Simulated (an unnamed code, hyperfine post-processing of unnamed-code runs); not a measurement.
# CrClO: paramagnetic NMR shifts

Wanted: contact shifts and dipolar anisotropies of 17O and 35Cl in paramagnetic CrClO at 298 K.

Calculated with the unnamed code; DFT, r2SCAN, plane-wave PAW, default files (PAW set soft_2), collinear spin, scalar-relativistic.

In doubt: where a d or f shell is part filled, a hybrid can land on a higher state (unnamed code), so the values of those runs are not to be relied on.

## 1. Starting point

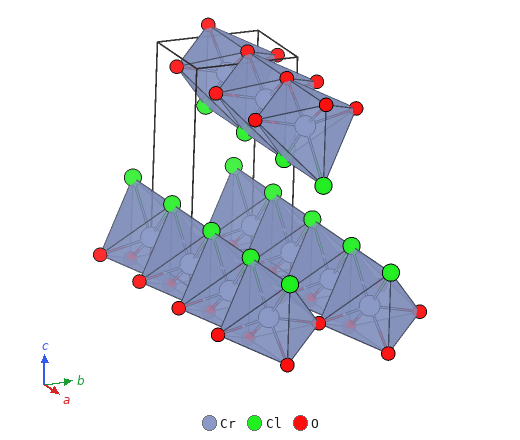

Start, viewed slightly off an axis; chromium light blue, chlorine green, oxygen red. 3×1×1 cells are drawn. Some periodic images of atoms are drawn too.

The cell is a computed entry of the Materials Project; it need not be the form that is stable at ambient conditions. The atoms were relaxed beforehand at this level of theory at fixed cell, with all moments parallel.

## 2. Saturated spin state

The hyperfine field is read from the state with all Cr moments parallel, which stands for the saturated paramagnet.

The input, input.yaml:

```yaml
crystal:
  lattice:
    - [3.19007562, 0.0, 0.0]
    - [0.0, 3.86656054, 0.0]
    - [0.0, 0.0, 7.95246044]
  atoms:
    - { symbol: Cr, position: [0.5, 0.5, 0.8944968522], spin: 3.0 }
    - { symbol: Cr, position: [0.0, 0.0, 0.1055031478], spin: 3.0 }
    - { symbol: Cl, position: [0.5, 0.0, 0.3183037395] }
    - { symbol: Cl, position: [0.0, 0.5, 0.6816962605] }
    - { symbol: O, position: [0.0, 0.5, 0.0519868813] }
    - { symbol: O, position: [0.5, 0.0, 0.9480131187] }
magnetization:
  spin_polarized: true
kpoints:
  mp_grid: { grid: [8, 6, 3] }
scf:
  lower_state_search: "off"
  occupations: { method: fermi_dirac, width: 0.02 }
hamiltonian:
  xc: r2scan
output:
  efg:
    contact_densities: true
    quadrupole_moments_barn: { Cr: -0.15, Cl: -0.08112, O: -0.02558 }
  forces: false
  write_density: true
  write_potential: true
  elf: true
  volumetric_format: npy
```

The run is started by

```bash
$ dft run input.yaml --threads 4 --pin off --max-ram 8192MiB --backend cpu --events-out ev --progress --plain --runs-dir out
```

Numbers of over 12 decimals in the logs are rounded to 6 here.

The program printed:

```text
[a pick of lines, long numbers rounded; other set-up, energy and force rows are left out]
Functional definition: r2SCAN
Crystal: 6 atoms, lattice volume = 98.091 Å³
Basis set: ecut = 500 eV, 2473 PW (Γ), exchange–correlation on 96×120×240 points (64 copies of the dense FFT grid, shifted against one another)
Symmetry: 8 space group operations
Magnetic group: BNS 59.405 (UNI 503), of the structure as read, at distance tolerance 4.6e-5 Å
k-points: 40 of 144
Functional: x = r2scan, c = r2scan; τ floored in thin density (d = 2e-4 eV/Å³)
SCF iter   1: F=-10051.682197 eV  HF=-10077.482127 eV  |F-HF|=2.58e1  |Δ(HF+E_count)|=         —  Δρ=7.67e-2 (↑7.67e-2 ↓3.58e-2)  dr2=2.87e1  dr2_τ=2.05e-1  dr2_m=1.32e0  M=6.000 μB ∫|m|=6.794 μB  β_m=0.30  ethr=3.10e-3  ⟨swp⟩=6.8  Hψ=12460  notcnv=0
preconditioner: auto → Kerker (q_TF=auto, 2.470 Å⁻¹)  [metal: Δε(μ)=0.027 eV  Ē_g=10.246 eV  σ=0.020 eV  W_gap=0.33  n_scr=22 (ndim 8)  ℏωp=23.1 eV  f_vac=0.115  D(μ)=1.59/eV (n_scr^D=6)]
SCF iter   2: F=-10071.502907 eV  HF=-10076.489673 eV  |F-HF|=4.99e0  |Δ(HF+E_count)|=   9.92e-1  Δρ=3.43e-2 (↑3.43e-2 ↓3.04e-2)  dr2=6.74e0  dr2_τ=4.65e-2  dr2_m=4.87e-1  M=6.000 μB ∫|m|=6.509 μB  β_m=1.20  ethr=3.10e-3  ⟨swp⟩=3.5  Hψ=6693  notcnv=0  defer=123
preconditioner: auto → Resta (q_TF=auto, 2.470 Å⁻¹)  ε∞=5.6  [insulator: Δε(μ)=0.269 eV  Ē_g=10.729 eV  σ=0.020 eV  W_gap=1.00  n_scr=22 (ndim 8)  ℏωp=23.1 eV  f_vac=0.097  D(μ)=0.00/eV (n_scr^D=0)  ε∞_Penn≈5.6]
SCF iter   3: F=-10075.058076 eV  HF=-10076.210680 eV  |F-HF|=1.15e0  |Δ(HF+E_count)|=   2.79e-1  Δρ=1.75e-2 (↑1.75e-2 ↓1.50e-2)  dr2=2.26e0  dr2_τ=1.53e-2  dr2_m=1.96e-2  M=6.000 μB ∫|m|=6.392 μB  β_m=1.20  ethr=3.10e-3  ⟨swp⟩=2.3  Hψ=6437  notcnv=0  defer=127  κ⁻¹=1.0e0(r=1)
SCF iter   4: F=-10076.262547 eV  HF=-10076.392955 eV  |F-HF|=1.30e-1  |Δ(HF+E_count)|=   1.82e-1  Δρ=1.10e-2 (↑1.06e-2 ↓1.10e-2)  dr2=5.37e-1  dr2_τ=5.75e-3  dr2_m=1.35e-2  M=6.000 μB ∫|m|=6.246 μB  β_m=1.20  ethr=3.10e-3  ⟨swp⟩=2.2  Hψ=4537  notcnv=0  defer=153  κ⁻¹=1.6e-1(r=2)
SCF iter   5: F=-10076.471322 eV  HF=-10076.482503 eV  |F-HF|=1.12e-2  |Δ(HF+E_count)|=   8.95e-2  Δρ=6.08e-3 (↑6.00e-3 ↓6.08e-3)  dr2=1.45e-1  dr2_τ=1.92e-3  dr2_m=2.06e-4  M=6.000 μB ∫|m|=6.202 μB  β_m=1.20  ethr=9.94e-4  ⟨swp⟩=2.1  Hψ=4377  notcnv=0  defer=153  κ⁻¹=2.0e-2(r=3)
SCF iter   6: F=-10076.502355 eV  HF=-10076.506506 eV  |F-HF|=4.15e-3  |Δ(HF+E_count)|=   2.40e-2  Δρ=2.59e-3 (↑2.59e-3 ↓2.26e-3)  dr2=2.80e-2  dr2_τ=1.62e-4  dr2_m=2.92e-4  M=6.000 μB ∫|m|=6.175 μB  β_m=1.20  ethr=2.69e-4  ⟨swp⟩=2.2  Hψ=5113  notcnv=0  defer=160  κ⁻¹=2.3e-3(r=4)
SCF iter   7: F=-10076.506997 eV  HF=-10076.503816 eV  |F-HF|=3.18e-3  |Δ(HF+E_count)|=   2.69e-3  Δρ=1.35e-3 (↑1.35e-3 ↓1.33e-3)  dr2=7.85e-3  dr2_τ=9.97e-5  dr2_m=1.13e-5  M=6.000 μB ∫|m|=6.171 μB  β_m=1.20  ethr=5.19e-5  ⟨swp⟩=2.8  Hψ=4864  notcnv=0  defer=160  κ⁻¹=1.9e-3(r=5)
SCF iter   8: F=-10076.507789 eV  HF=-10076.505105 eV  |F-HF|=2.68e-3  |Δ(HF+E_count)|=   1.29e-3  Δρ=9.24e-4 (↑9.24e-4 ↓8.78e-4)  dr2=2.35e-3  dr2_τ=3.84e-5  dr2_m=9.04e-6  M=6.000 μB ∫|m|=6.169 μB  β_m=1.20  ethr=1.45e-5  ⟨swp⟩=2.1  Hψ=4548  notcnv=0  defer=160  κ⁻¹=1.1e-4(r=6)
SCF iter   9: F=-10076.508259 eV  HF=-10076.507720 eV  |F-HF|=5.39e-4  |Δ(HF+E_count)|=   2.61e-3  Δρ=4.58e-4 (↑4.58e-4 ↓4.27e-4)  dr2=5.88e-4  dr2_τ=1.05e-5  dr2_m=5.11e-6  M=6.000 μB ∫|m|=6.170 μB  β_m=1.20  ethr=4.36e-6  ⟨swp⟩=2.4  Hψ=4955  notcnv=0  defer=160  κ⁻¹=3.7e-5(r=7)
SCF iter  10: F=-10076.508369 eV  HF=-10076.508352 eV  |F-HF|=1.79e-5  |Δ(HF+E_count)|=   6.32e-4  Δρ=1.72e-4 (↑1.69e-4 ↓1.72e-4)  dr2=9.14e-5  dr2_τ=2.42e-6  dr2_m=1.36e-6  M=6.000 μB ∫|m|=6.171 μB  β_m=1.20  ethr=1.09e-6  ⟨swp⟩=2.1  Hψ=4510  notcnv=0  defer=160  κ⁻¹=1.5e-5(r=8)
SCF iter  11: F=-10076.508403 eV  HF=-10076.508376 eV  |F-HF|=2.77e-5  |Δ(HF+E_count)|=   2.40e-5  Δρ=8.43e-5 (↑8.28e-5 ↓8.43e-5)  dr2=1.86e-5  dr2_τ=4.63e-7  dr2_m=9.68e-8  M=6.000 μB ∫|m|=6.172 μB  β_m=1.20  ethr=1.69e-7  ⟨swp⟩=2.0  Hψ=4512  notcnv=0  defer=160  κ⁻¹=7.4e-6(r=8)
SCF iter  12: F=-10076.508409 eV  HF=-10076.508395 eV  |F-HF|=1.40e-5  |Δ(HF+E_count)|=   1.95e-5  Δρ=5.35e-5 (↑5.35e-5 ↓5.13e-5)  dr2=6.29e-6  dr2_τ=1.69e-7  dr2_m=4.22e-8  M=6.000 μB ∫|m|=6.172 μB  β_m=1.20  ethr=3.45e-8  ⟨swp⟩=2.1  Hψ=4033  notcnv=0  defer=160  κ⁻¹=1.0e-5(r=8)
SCF iter  13: F=-10076.508411 eV  HF=-10076.508411 eV  |F-HF|=8.53e-7  |Δ(HF+E_count)|=   1.55e-5  Δρ=2.18e-5 (↑2.18e-5 ↓2.06e-5)  dr2=1.19e-6  dr2_τ=2.10e-8  dr2_m=2.28e-8  M=6.000 μB ∫|m|=6.172 μB  β_m=1.20  ethr=1.16e-8  ⟨swp⟩=2.0  Hψ=4882  notcnv=0  defer=160  κ⁻¹=5.6e-6(r=8)
SCF iter  14: F=-10076.508412 eV  HF=-10076.508411 eV  |F-HF|=1.66e-7  |Δ(HF+E_count)|=   8.31e-7  Δρ=1.39e-5 (↑1.39e-5 ↓1.31e-5)  dr2=5.22e-7  dr2_τ=7.92e-9  dr2_m=4.07e-9  M=6.000 μB ∫|m|=6.172 μB  β_m=1.20  ethr=2.21e-9  ⟨swp⟩=2.1  Hψ=3904  notcnv=0  defer=160  κ⁻¹=1.0e-5(r=8)
SCF iter  15: F=-10076.508412 eV  HF=-10076.508412 eV  |F-HF|=9.42e-8  |Δ(HF+E_count)|=   3.25e-7  Δρ=5.53e-6 (↑5.53e-6 ↓5.06e-6)  dr2=8.91e-8  dr2_τ=1.35e-9  dr2_m=2.28e-9  M=6.000 μB ∫|m|=6.172 μB  ethr=1.85e-10  ⟨swp⟩=9.1  Hψ=10867  notcnv=0
SCF 1 converged in 15 iterations: F = -10076.508412 eV  dr2 = 8.91e-8
SCF converged after 15 iterations
Magnetization: 6.0000 μB (30.0000 up, 24.0000 down)
Absolute magnetization: 6.1720 μB (∫|ρ↑−ρ↓|, with the PAW one-centre terms)
Per-site moments (μB) at R_I (Å): [(2.447138, 0.816572), (2.447138, 0.816572), (0.00852548, 0.959272), (0.00852548, 0.959272), (0.018869, 0.816572), (0.018869, 0.816572)]
Free energy (F): -10076.508412 eV
Fermi energy:    7.033749 eV
--- PAW observables at the nuclei: V_zz in 10²¹ V/m², potentials from the cell's mean, atoms counted from 1 ---
  atom   1  Cr V_zz =    -1.916298   η = 0.2487   by run symmetry: allowed   C_q = +6.9504 MHz
            electrostatic potential = -2854.021951 V   contact ρ = 76240.098501 e/Å³   contact ρ_s (e/Å³): all electrons -1.377724, valence +4.645325
  atom   2  Cr V_zz =    -1.916298   η = 0.2487   by run symmetry: allowed   C_q = +6.9504 MHz
            electrostatic potential = -2854.021951 V   contact ρ = 76240.098501 e/Å³   contact ρ_s (e/Å³): all electrons -1.377724, valence +4.645325
  atom   3  Cl V_zz =   -10.469181   η = 0.0201   by run symmetry: allowed   C_q = +20.5350 MHz
            electrostatic potential = -1775.261312 V   contact ρ = 24061.577645 e/Å³   contact ρ_s (e/Å³): all electrons +0.166197, valence +0.170773
  atom   4  Cl V_zz =   -10.469181   η = 0.0201   by run symmetry: allowed   C_q = +20.5350 MHz
            electrostatic potential = -1775.261312 V   contact ρ = 24061.577645 e/Å³   contact ρ_s (e/Å³): all electrons +0.166197, valence +0.170773
  atom   5  O  V_zz =    -2.132812   η = 0.5119   by run symmetry: allowed   C_q = +1.3192 MHz
            electrostatic potential = -620.535730 V   contact ρ = 2151.485264 e/Å³   contact ρ_s (e/Å³): all electrons +0.092554, valence +0.124770
  atom   6  O  V_zz =    -2.132812   η = 0.5119   by run symmetry: allowed   C_q = +1.3192 MHz
            electrostatic potential = -620.535730 V   contact ρ = 2151.485264 e/Å³   contact ρ_s (e/Å³): all electrons +0.092554, valence +0.124770
--- Band table (eV; the first three rows and the last of 80) ---
  k-point 0 ↑: bands = ["-69.7076", "-69.6917", "-39.9302", "-39.9133", "-39.8963", "-39.8762", "-39.8562", "-39.8455", "-14.4048", "-13.1698", "-9.7559", "-9.6779", "-0.4483", "-0.0735", "0.6307", "0.7088", "2.0822", "2.3910", "3.0702", "3.0775", "3.3020", "3.5687", "3.6104", "4.0111", "4.2934", "4.6385", "4.7781", "5.1148", "5.7690", "6.1517", "8.0382", "8.4488", "8.7830", "8.7963", "11.8947", "13.5980"]
  k-point 1 ↑: bands = ["-69.7076", "-69.6917", "-39.9302", "-39.9133", "-39.8963", "-39.8762", "-39.8562", "-39.8455", "-14.4044", "-13.1697", "-9.8265", "-9.6047", "-0.4483", "-0.2015", "0.7096", "0.7624", "2.0710", "2.6532", "2.9551", "3.2196", "3.2733", "3.2893", "3.6286", "4.0112", "4.2370", "4.6573", "4.7781", "5.1162", "5.6817", "6.2280", "7.9897", "8.4938", "8.7382", "8.8526", "12.4460", "13.4410"]
  k-point 2 ↑: bands = ["-69.7064", "-69.6927", "-39.9327", "-39.9224", "-39.8935", "-39.8689", "-39.8588", "-39.8468", "-14.2732", "-13.1847", "-9.7254", "-9.6600", "-0.7362", "0.2239", "0.5507", "0.7055", "1.8273", "2.2476", "2.6910", "2.8584", "3.1354", "3.5646", "3.5813", "3.7907", "4.6739", "4.7482", "4.9232", "5.1961", "5.4642", "5.7902", "8.3624", "8.8151", "8.8231", "8.9814", "12.5572", "14.2038"]
  k-point 39 ↓: bands = ["-66.0042", "-66.0042", "-36.2873", "-36.2873", "-36.1264", "-36.1264", "-36.1016", "-36.1016", "-13.2560", "-13.2560", "-9.0875", "-9.0875", "-0.5818", "-0.5818", "1.3295", "1.3295", "1.8952", "1.8952", "1.9633", "1.9633", "2.7242", "2.7242", "3.6098", "3.6098", "9.1097", "9.1097", "9.5333", "9.5333", "9.9067", "9.9067", "10.2210", "10.2210", "10.9370", "10.9370", "14.3026", "14.3026"]
```

It took 18 s on 4 threads of Arm Neoverse V1, shared host; peak memory 0.78 GiB.

The cell holds 6.00 μB on 2 Cr, so S = 1.50. The contact field is B = (2μ₀/3) μB ρ_s, 7.769 T for 1 e/Å³, and A_iso = γB/(2πS) sums over all ions. The valence part leaves out the polarisation of the shells that the files keep in the core (H has none; for Li and Na most or all inner electrons count as valence):

```tsv
site	atom	atoms in cell	links to Cr	field (T)	valence part (T)	A_iso (MHz)
O	5	2	bonded to 4 Cr at 1.98 to 2.03 Å	0.719	0.969	-2.77
Cl	3	2	bonded to 2 Cr at 2.33 Å	1.29	1.33	3.60
```

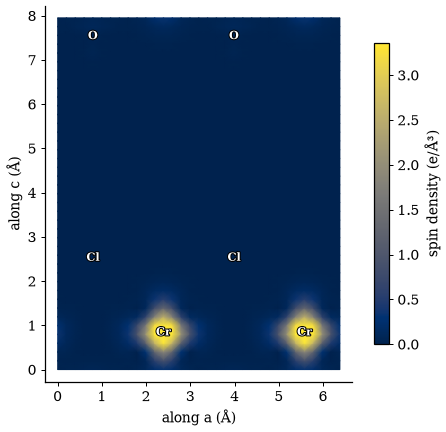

Spin density in the ac plane at fractional y = 0.000, with atoms of Cr and Cl and O within 0.2 Å of it. The map starts off the cell's origin, so that atoms lie inside it.

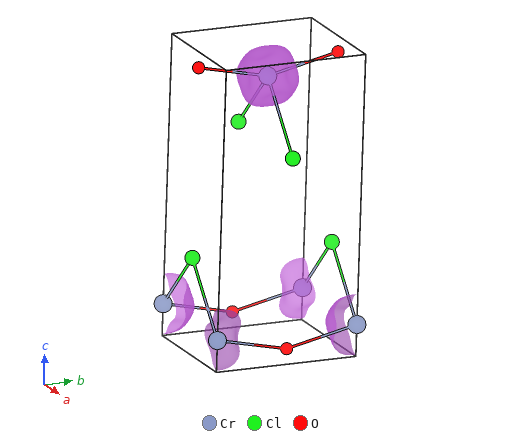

Surface of spin density = 0.44 e/Å³, which holds about 70 % of the integral of its size.

## 3. Spin flips

Above the ordering point the moments are not free: their couplings set the Weiss constant, which scales every shift. Reversing one ion measures these couplings, and shows at once how much of each shift that ion sends.

input.yaml, the sections that differ from step 2:

```yaml
crystal:
  lattice:
    - [3.19007562, 0.0, 0.0]
    - [0.0, 3.86656054, 0.0]
    - [0.0, 0.0, 7.95246044]
  atoms:
    - { symbol: Cr, position: [0.5, 0.5, 0.8944968522], spin: -2.4 }
    - { symbol: Cr, position: [0.0, 0.0, 0.1055031478], spin: 2.4 }
    - { symbol: Cl, position: [0.5, 0.0, 0.3183037395] }
    - { symbol: Cl, position: [0.0, 0.5, 0.6816962605] }
    - { symbol: O, position: [0.0, 0.5, 0.0519868813] }
    - { symbol: O, position: [0.5, 0.0, 0.9480131187] }
output:
  efg:
    contact_densities: true
    quadrupole_moments_barn: { Cr: -0.15, Cl: -0.08112, O: -0.02558 }
  forces: false
# magnetization, kpoints, scf, hamiltonian: as in step 2
```

The program printed:

```text
[a pick of lines, long numbers rounded; other set-up, energy and force rows are left out]
[...]
atom   1  Cr V_zz =    -2.118329   η = 0.1499   by run symmetry: allowed   C_q = +7.6831 MHz
[...]
atom   2  Cr V_zz =    -2.118328   η = 0.1499   by run symmetry: allowed   C_q = +7.6831 MHz
[...]
atom   3  Cl V_zz =   -10.547002   η = 0.0046   by run symmetry: allowed   C_q = +20.6877 MHz
[...]
atom   4  Cl V_zz =   -10.547002   η = 0.0046   by run symmetry: allowed   C_q = +20.6877 MHz
[...]
atom   5  O  V_zz =    -1.842809   η = 0.6497   by run symmetry: allowed   C_q = +1.1398 MHz
[...]
atom   6  O  V_zz =    -1.842809   η = 0.6497   by run symmetry: allowed   C_q = +1.1398 MHz
[...]
```

Elapsed: 26 s, on 4 threads; peak memory 0.71 GiB; 1.7 min of CPU time.

The parallel state has -10076.5084 eV at zero smearing. Each flip reverses one ion with all its periodic images. It gives an energy and, by half the change of the contact field, the share of that set of ions in each shift at 298 K (ppm; atoms of one site can get unlike shares):

```tsv
atom reversed	energy (eV)	change (meV)	O	Cl
Cr1	-10076.4914	17.0	1190 / 1520	861 / 3990
```

In mean-field theory Θ = ΔE (S + 1) / (6 S k_B): Θ = 55 K. Couplings between an ion and its own images are missing, and in this cell images lie no farther than 1.2 times the shortest distance between magnetic ions, so couplings that may matter are lost and this Θ is not relied on. Θ = 0 is used for the shifts.

## 4. The ladder of functionals

Spin transfer to the ligands hangs on how far the functional delocalises the open shell, so other levels show how much the fields depend on it.

Contact fields (T) with all moments parallel; times on 4 threads of Arm Neoverse V1, shared host. HSE06 ran on a 5×4×2 mesh, against 8×6×3 for the first row. Each level takes the cutoff that its files ask for.

```tsv
level	moment (μB)	time	O	Cl
r2SCAN	6.00	18 s	0.719	1.29
PBEsol	6.00	6.8 s	-0.472	0.906
LDA +U Cr 2.5 eV	6.00	9.3 s	-2.75	-0.156
HSE06 (in doubt)	6.00	32 s	-1.48	0.443
```

## 5. From fields to shifts

The shift is δ = B · g μB (S + 1) / (3 k_B (T − Θ)) with g = 2; at 298 K and Θ = 0 K one tesla gives 3757 ppm. The anisotropy is a sum over point dipoles on the Cr ions, scaled alike; on atoms bound to Cr, spin in their own p shell adds an anisotropy that this leaves out.

```tsv
site	nucleus	δ_iso (ppm)	with the calculated Θ	reduced anisotropy (ppm)	asymmetry
O	17O	2700	3310	-3380	0.78
Cl	35Cl	4850	5950	-1690	0.78
```

The reduced anisotropy is δ_zz − δ_iso, with zz the principal value farthest from δ_iso. The Weiss constant adds its own doubt: exchange couplings from semilocal functionals can miss even their sign, and a Θ lower by 100 K would lower every shift by 25 %.

17O MAS at 9.4 T (54.3 MHz), 60 kHz, 298 K; contact and dipolar shift alone, no orbital or quadrupolar part; lines under 1.5 % of the strongest are left out. NMR lines, with heights relative to the strongest:

```tsv
position (ppm)	label	intensity
-1720.2	O -4	3.2
-614.8	O -3	14
490.6	O -2	40
1596.0	O -1	72
2701.5	O centre	83
3806.9	O +1	100
4912.3	O +2	35
6017.7	O +3	11
7123.2	O +4	1.9
```

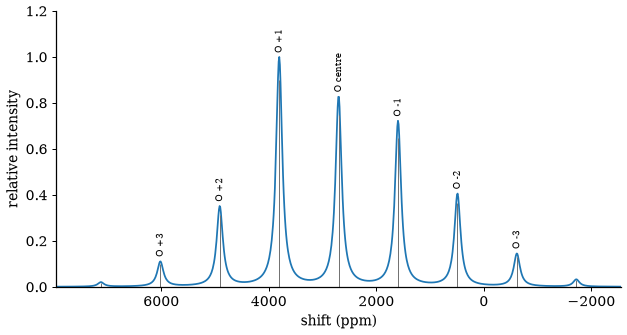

The NMR spectrum, broadened with Lorentzians of width 138 ppm; bars mark the lines.

35Cl MAS at 9.4 T (39.3 MHz), 60 kHz, 298 K; contact and dipolar shift alone, no orbital or quadrupolar part; lines under 1.5 % of the strongest are left out. NMR lines, with heights relative to the strongest:

```tsv
position (ppm)	label	intensity
1794.3	Cl -2	1.9
3322.6	Cl -1	10
4850.9	Cl centre	100
6379.2	Cl +1	11
```

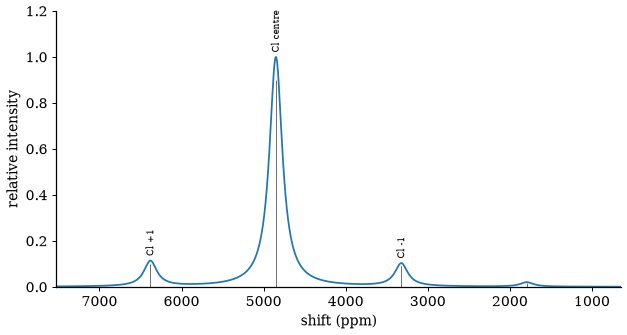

The NMR spectrum, broadened with Lorentzians of width 191 ppm; bars mark the lines.

## 6. Summary of results

```json
{
 "spin of Cr": "1.50",
 "Weiss constant, mean field (rough, not used)": "55 K",
 "17O contact shift at 298 K, Θ = 0 K": "2700 ppm",
 "35Cl contact shift at 298 K, Θ = 0 K": "4850 ppm"
}
```

What this shows: At 298 K the Cr moments shift 17O on O by 2700 ppm and 35Cl on Cl by 4850 ppm, scaled with a pure Curie law. No measured Weiss constant is at hand, and the one from single flips is too rough to scale with, so the shifts are given for a pure Curie law; each 30 K of Θ would move them by about 10 %. The calculated Θ of 55 K would multiply them by 1.23. Over the levels shown that keep the moment and carry no mark, the field at O runs from -2.75 T (LDA +U Cr 2.5 eV) to 0.719 T (r2SCAN); among the sites in the table it changes sign at O and Cl. On O and Cl the levels differ even in sign, so neither size nor sign of that shift is settled. 2 further runs of this session (trial settings, or flips that did not finish) are not shown. All this holds only well above the ordering temperature and the strongest exchange, neither of which is computed. The orbital (chemical) shift and the pseudocontact shift from g anisotropy are not included. For anions bound to the magnetic ion the point-dipole anisotropy lacks the spin in their own p orbitals, and their lines are broad and relax fast. On O total and valence fields differ by over a quarter of the total (by up to 0.35 times the total); that core part hangs on the functional and on the program's treatment of the cores, and where it exceeds the total neither size nor sign of the shift is settled. The dipole sum is for a spherical crystallite; bulk susceptibility, which broadens real lines, and quadrupolar couplings are left out.

[Logs are printed without paths, hosts, clocks, repeated set-up lines and the standing remarks that a program may print on its own settings, such as how far it seeks lower states.]

[Hosts, paths, dates, database ids (printed as entryN), source tags and the programs' standing remarks are cut or masked in the printed files.]
